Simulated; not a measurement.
# GeSe: valence photoemission at four photon energies

GeSe in the orthorhombic space group Pnma, a = 10.790 Å, b = 3.820 Å and c = 4.380 Å. An r²SCAN calculation by the program (a plane-wave cutoff of 500 eV and 2 × 6 × 6 k-points); the density of states was taken on 4 × 12 × 10 k-points. Each shell's density of states is weighted with its atomic cross section and its angular factor (linearly polarised light, analyser at 30°) and broadened (Gaussian of 0.3 eV, Lorentzian of 0.05 eV growing by 0.08 eV per eV of depth).

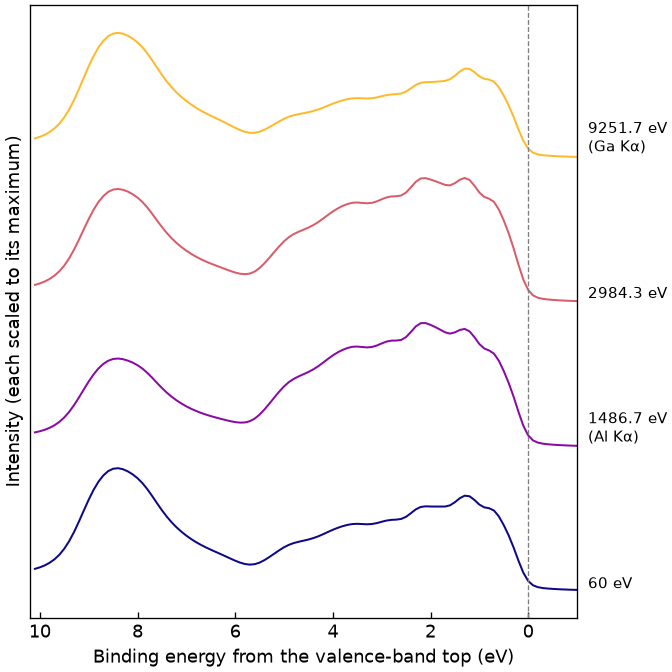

Shares of the plotted intensity:

| photon energy | Se 4p (%) | Ge 4s (%) | Se 4s (%) | Ge 4p (%) |
| --- | --- | --- | --- | --- |
| 60 eV | 33 | 44 | 10 | 6 |
| 1486.7 eV (Al Kα) | 55 | 24 | 7 | 12 |
| 2984.3 eV | 48 | 32 | 9 | 10 |
| 9251.7 eV (Ga Kα) | 30 | 50 | 15 | 6 |

The strongest peak in the plot lies at 8.4 eV for 60 eV photons and at 1.3 eV for 2984.3 eV photons. Ge 4s gives 44 % of the plotted intensity at 60 eV and 50 % at 9251.7 eV. Other strong lines lie outside the plot: Se 4s at 13.5 eV and Ge 3d at 25.2 eV (with 60, 1486.7 and 2984.3 eV photons). Measured levels of such inner shells lie deeper. With the lifetime broadening chosen here, their tails reach into the plot and count in the shares.

Kohn–Sham levels stand in for ionisation energies here, which is an approximation.

Measured cost: 59 s on 4 threads of Arm Neoverse V2, shared host (SCF, bands and DOS, r2SCAN, GeSe, 8 atoms, k-mesh 2×6×6, cutoff 500 eV, dense mesh 4×12×10).
